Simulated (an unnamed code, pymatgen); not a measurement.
# The cell of As₂Te₃ by four functionals, against the measured one

Kalgoorlieite (As₂Te₃) (space group C2/m, No. 12), a = 14.337 Å, b = 4.015 Å, c = 9.887 Å and β = 95.1°, as measured (Inorganic Chemistry 54, 9936 (2015)). The cell and the atoms were relaxed at zero pressure with four functionals in the unnamed code.

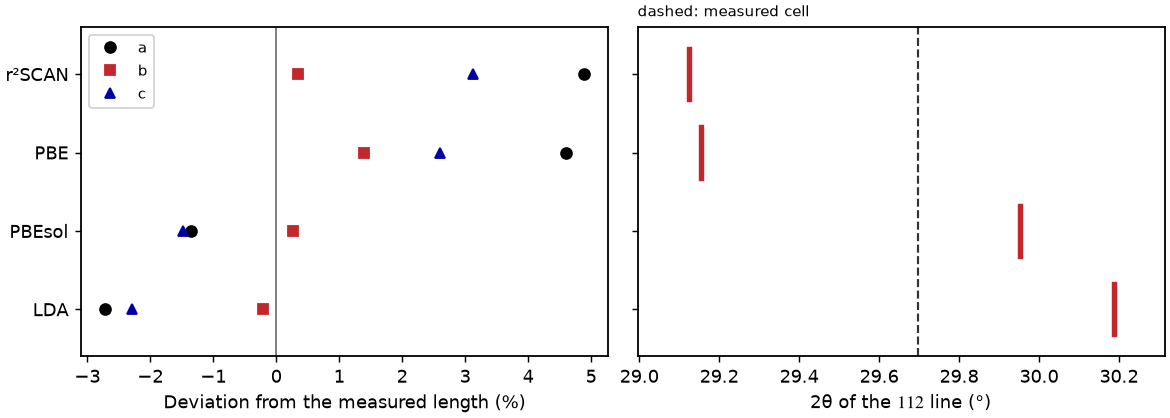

PBEsol comes closest to the measured volume (−2.7 %); LDA gives the smallest cell (−5.4 %) and r²SCAN the largest (+8.7 %). LDA, PBEsol and PBE follow in their usual order: LDA binds most strongly, PBE least. In a powder pattern that matters: with Cu Kα₁ radiation (1.5406 Å) the (112) line stands at 29.70° for the measured cell and between 29.12° and 30.19° for the computed ones. The computed cells leave out thermal expansion and zero-point motion, which usually make a real cell slightly larger; it was measured at 300 K.

| functional | a (Å) | b (Å) | c (Å) | volume (%) |
| --- | --- | --- | --- | --- |
| measured | 14.337 | 4.015 | 9.887 |  |
| LDA | 13.947 | 4.007 | 9.660 | −5.4 |
| PBEsol | 14.142 | 4.026 | 9.741 | −2.7 |
| PBE | 14.997 | 4.071 | 10.144 | +8.7 |
| r²SCAN | 15.038 | 4.029 | 10.196 | +8.7 |

Wall times of the underlying runs (Te3As2), all on 8 threads of Arm Neoverse V2, shared host:

| program | run | level | atoms | k-mesh | cutoff | wall time |
| --- | --- | --- | --- | --- | --- | --- |
| pymatgen | X-ray powder pattern | – | – | – | – | 1.4 s |
| unnamed code | cell relaxation | PBEsol | 10 | 9×9×4 | 420 eV | 3 min |
| unnamed code | cell relaxation | PBE | 10 | 9×9×4 | 420 eV | 1.8 min |
| unnamed code | cell relaxation | LDA | 10 | 9×9×4 | 420 eV | 1.9 min |
| unnamed code | cell relaxation | r2SCAN | 10 | 9×9×4 | 500 eV | 6.2 min |
